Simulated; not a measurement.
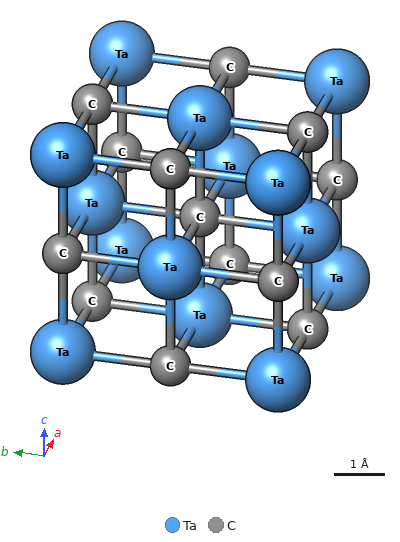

**Figure 1.** The structure as given in the input (ball-and-stick view of the cell 4 times as large as that of the calculation, set on its symmetry axes, seen at an oblique angle).

# Single-point calculation of TaC

TaC (Fm-3m, 2 atoms in the cell), computed with DFT PBEsol, scalar-relativistic, plane waves, PAW, no spin polarisation.

The structure derives from an entry of the Crystallography Open Database. It belongs to a series of runs on one base structure; here: volume × 1.02, shape and atoms relaxed.

The input
```yaml
crystal:
  lattice:
    - [0.0, 2.2349218048, 2.2349218048]
    - [2.2349218048, 0.0, 2.2349218048]
    - [2.2349218048, 2.2349218048, 0.0]
  atoms:
    - { symbol: Ta, position: [0.0, 0.0, 0.0] }
    - { symbol: C, position: [0.5, 0.5, 0.5] }
basis:
  ecutwfc: 420
kpoints:
  mp_grid: { grid: [16, 16, 16] }
hamiltonian:
  xc: pbesol
scf:
  occupations: { method: fermi_dirac, width: 0.15 }
output:
  forces: true
  stress: true
  eigenvalues: true
  write_density: true
  write_potential: true
  elf: true
  volumetric_format: npy
```

Run as:
```bash
dft run input.yaml --threads 1 --pin off --max-ram 3072MiB --backend cpu --events-out ev --progress --plain --runs-dir out
```

Log
```
Engine: dft, x86_64-unknown-linux-gnu
Pseudopotentials: kind: paw
Pseudopotential: Ta, paw, valence charge 13, recommended cutoff 420 eV (normal), Ta.paw
Pseudopotential: C, paw, valence charge 4, recommended cutoff 420 eV (normal), C.paw
Functional definition: PBEsol
  exchange = pbesol_x
  correlation = pbesol_c
Crystal: 2 atoms, lattice volume = 22.326 Å³
Basis set: ecut = 420 eV, 411 PW (Γ), exchange–correlation on 48×48×48 points (8 copies of the dense FFT grid, shifted against one another)
Bands: 13, of which v1, the nominal top of the filled ones, is band 9 counted from 1 (8 counted from 0)
Symmetry: 48 space group operations
Space group: Fm-3m (ITA 225), of the structure as read, at distance tolerance 2.8e-5 Å
k-points: 145 of 4096
Non-local potential: Ta, projectors of the file, l = 0: 3, l = 1: 2, l = 2: 2, l = 3: 1
Non-local potential: C, projectors of the file, l = 0: 2, l = 1: 2, l = 2: 1
PAW form: soft (Blöchl's): semilocal exchange-correlation on the pseudo side does not see the compensation charge
PAW frozen core: Ta, regenerated for the run's functional, and the local potential with it (the file was generated under x = pbe(κ = 0.804, μ = 0.2195149727645171), c = pbe(β = 0.06672455060314922))
PAW frozen core: C, regenerated for the run's functional, and the local potential with it (the file was generated under x = pbe(κ = 0.804, μ = 0.2195149727645171), c = pbe(β = 0.06672455060314922))
PAW one-centre angular grid: Ta, 590 points (default); XC on 64 Gauss nodes
PAW one-centre angular grid: C, 110 points (default); XC on 64 Gauss nodes
Initial density: superposition of atomic densities (neutral atoms: chi_scale 0, normalization atom), corrected by the library's trained network
Initial wavefunctions: pseudopotential atomic-orbital guess
Functional: x = pbesol(κ = 0.804, μ = 0.12345679012345678), c = pbesol(β = 0.046)
SCF iter   1: F=—  HF=-10054.563184 eV  |F-HF|=—  |Δ(HF+E_count)|=         —  Δρ=8.76e-3  dr2=2.08e-2  ethr=1.77e-3  ⟨swp⟩=5.1  Hψ=22115  notcnv=0  defer=85
automatic band count: the SCF goes on with 17 bands, as 13 were too few: the levels above may hold too much charge
preconditioner: auto → none  [metal: Δε(μ)=0.053 eV  Ē_g=14.490 eV  σ=0.150 eV  W_gap=0.09  n_scr=8 (ndim 8)  ℏωp=23.6 eV  f_vac=0.000  D(μ)=0.60/eV (n_scr^D=0)  sad-step TF]
SCF iter   2: F=—  HF=-10054.560549 eV  |F-HF|=—  |Δ(HF+E_count)|=   2.64e-3  Δρ=6.14e-3  dr2=1.08e-2  ethr=1.22e-4  ⟨swp⟩=1.0  Hψ=3625  notcnv=0  defer=85
SCF iter   3: F=—  HF=-10054.558038 eV  |F-HF|=—  |Δ(HF+E_count)|=   2.51e-3  Δρ=7.64e-4  dr2=8.76e-5  ethr=6.33e-5  ⟨swp⟩=1.4  Hψ=2407  notcnv=0  defer=85
SCF iter   4: F=—  HF=-10054.557978 eV  |F-HF|=—  |Δ(HF+E_count)|=   5.98e-5  Δρ=1.46e-4  dr2=4.69e-6  ethr=5.15e-7  ⟨swp⟩=2.2  Hψ=2852  notcnv=0  defer=85
SCF iter   5: F=—  HF=-10054.557977 eV  |F-HF|=—  |Δ(HF+E_count)|=   1.15e-6  Δρ=2.53e-5  dr2=1.65e-7  ethr=2.76e-8  ⟨swp⟩=2.4  Hψ=3052  notcnv=0  defer=85
SCF iter   6: F=-10054.557977 eV  HF=-10054.557977 eV  |F-HF|=3.20e-10  |Δ(HF+E_count)|=   3.63e-8  Δρ=2.39e-6  dr2=6.93e-10  ethr=5.88e-10  ⟨swp⟩=11.0  Hψ=13730  notcnv=0
SCF 1 converged in 6 iterations: F = -10054.557977 eV  dr2 = 6.93e-10
  greatest PAW one-centre occupation: 1.000 electrons in one spin orbital (limit 2), on the Ta atom at site 0 (counted from 0), in its partial waves of l = 0
```

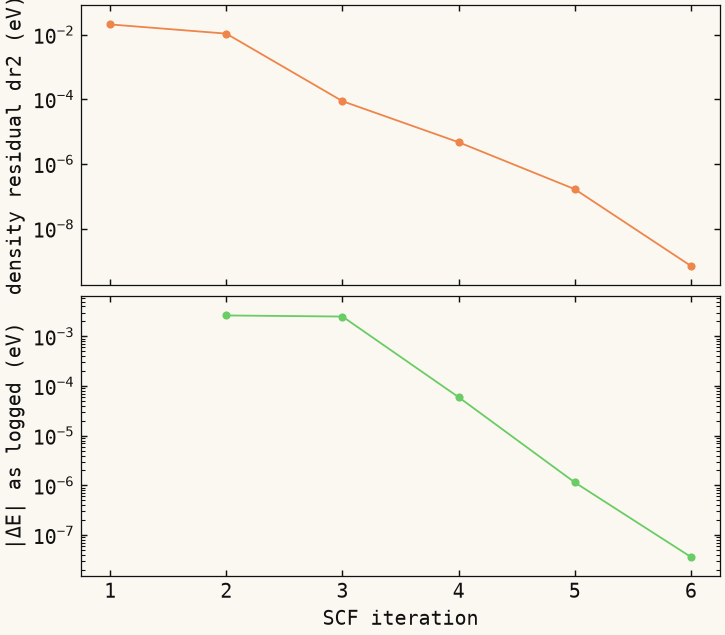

**Figure 2.** Convergence of the self-consistent field: density residual dr2 and size of the energy change against the SCF iteration. The residual falls at every step.

```
SCF converged after 6 iterations
Free energy (F): -10054.557977 eV
Harris-Foulkes:  -10054.557977 eV  (|F-HF|=3.20e-10)
Internal energy: -10054.512617 eV  (E = F + TS)
E sigma→0 (E₀):  -10054.535297 eV
Entropy (-TS):   -0.045360 eV (-22.680 meV/atom)
Fermi energy:    19.644941 eV
--- Per-component energies (eV) ---
  E_band       = -69.707425
  E_kinetic    = 455.869123
  E_local      = -560.950144  (includes V_loc(G=0)·N_el)
  E_nonlocal   = 43.530886
  E_hartree    = 189.411344
  E_xc         = -265.998166
  E_vxc        = -264.856166  (∫ρ·V_xc dr)
  E_paw        = -8367.818604  (= ΣΔE_a)
  E_vpaw       = -122.123969  (= ΣTr[D̂ρ^β])
  E_aug_tail   = 0.000153  (compensation charges beyond the density's cutoff)
  E_ewald      = -1548.791956
  E_core_change = 0.234747  (= ΣΔE_core)
  E_smearing   = -0.045360  (= −TS)
  E_closure    = 0.000000  (closes the sum)
  Σ components = -10054.557977   (vs F -10054.557977, Δ=0.00e0)
--- Forces (eV/Å), atoms counted from 1 ---
  atom   1  Ta    -0.00000000     0.00000000    -0.00000000
  atom   2  C      0.00000000    -0.00000000     0.00000000
  max |Σ_I F_I| component: 8.02e-30 eV/Å
--- Stress (GPa, compression-positive) ---
       -6.522673      -0.000000       0.000000
        0.000000      -6.522673       0.000000
        0.000000      -0.000000      -6.522673
  P = ⅓ Tr σ = -6.5227 GPa (-65.227 kbar)
--- Band table (eV; the first three rows and the last of 145) ---
  k-point 0: bands = ["-49.0544", "-15.3287", "-15.3287", "-15.3287", "4.9529", "18.3153", "18.3153", "18.3153", "19.2039", "19.2039", "19.2039", "20.2886", "20.2886", "26.0990", "29.4358", "43.3782", "43.3782"]
  k-point 1: bands = ["-49.0527", "-15.3568", "-15.3315", "-15.3315", "5.0618", "17.7300", "18.0743", "18.0743", "18.8205", "18.8205", "19.5508", "21.1284", "21.1284", "26.3173", "29.7113", "41.9013", "42.6635"]
  k-point 2: bands = ["-49.0479", "-15.4361", "-15.3396", "-15.3396", "5.3802", "16.7094", "17.2201", "17.2201", "18.9792", "18.9792", "19.9552", "22.4624", "22.4624", "26.8857", "30.4759", "39.7466", "41.0759"]
  k-point 144: bands = ["-48.9949", "-15.7628", "-15.7628", "-15.5821", "7.9464", "14.4044", "14.6812", "14.6812", "21.2500", "21.2500", "23.7096", "24.5274", "25.9633", "32.0207", "32.9096", "32.9096", "35.6875"]
```

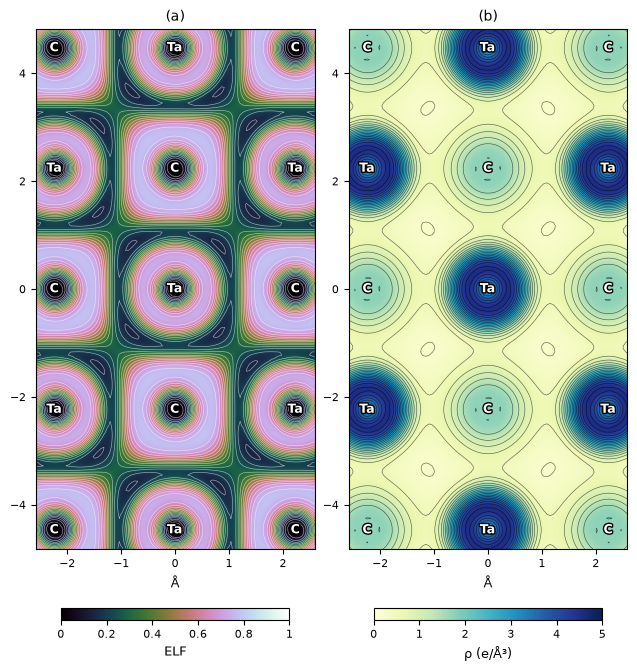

**Figure 3.** (a) electron localisation function; (b) valence pseudo-density on the (100) plane of the conventional cell. Atoms in the plane: Ta and C. Ta–C (2.23 Å): ρ is about 0.56 e/Å³ halfway; the ELF is about 0.25 at the midpoint; a polar contact without a shared pair, in a metal. Away from the nuclei the density in this plane falls to 0.25 e/Å³ at its lowest. The strong features right at Ta lie inside the PAW spheres (semicore, d or f shells) and say nothing about bonding. In a PAW calculation such maps are meaningful between the atoms, not at the nuclei.

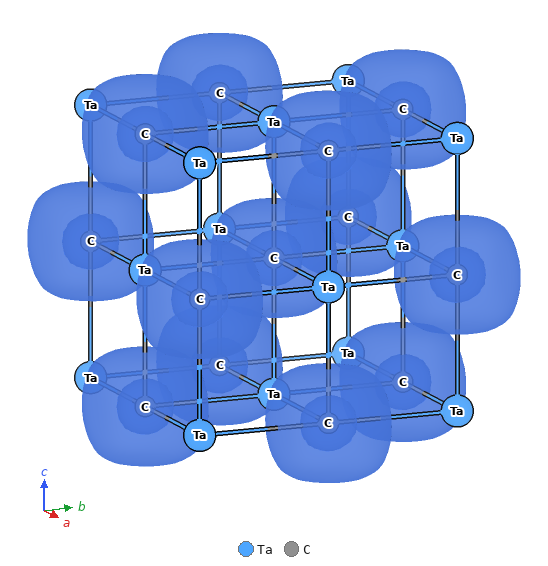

**Figure 4.** Isosurface of the ELF at 0.6 (blue), seen slightly off an axis. Only the valence region is drawn (cores and ρ < 0.01 e/Å³ removed). Sticks mark near contacts. The outline is the cell set on symmetry axes. Values along the shortest contacts: Ta–C (2.23 Å): the ELF is about 0.25 at the midpoint (no shared pair; the contact is polar).

Key numbers

```csv
quantity,value
outcome,converged
space group (tolerance 0.01 Å),Fm-3m (225)
electrons treated,17
free energy,−10054.5580 eV
Fermi energy,19.645 eV
gap on the k-point mesh,none (metallic)
pressure,−6.52 GPa
largest force (length of the vector),under 0.001 eV/Å
hardware,"1 thread of AMD EPYC (Zen 5), 64 GiB of memory available, shared host"
wall time,1.7 s
peak memory,0.39 GiB
```

Results for this metal are sensitive to the k-point mesh. Spin–orbit coupling is left out, which matters for Ta. The cell is under a tension of 6.5 GPa at this level, so it is not at its equilibrium volume.
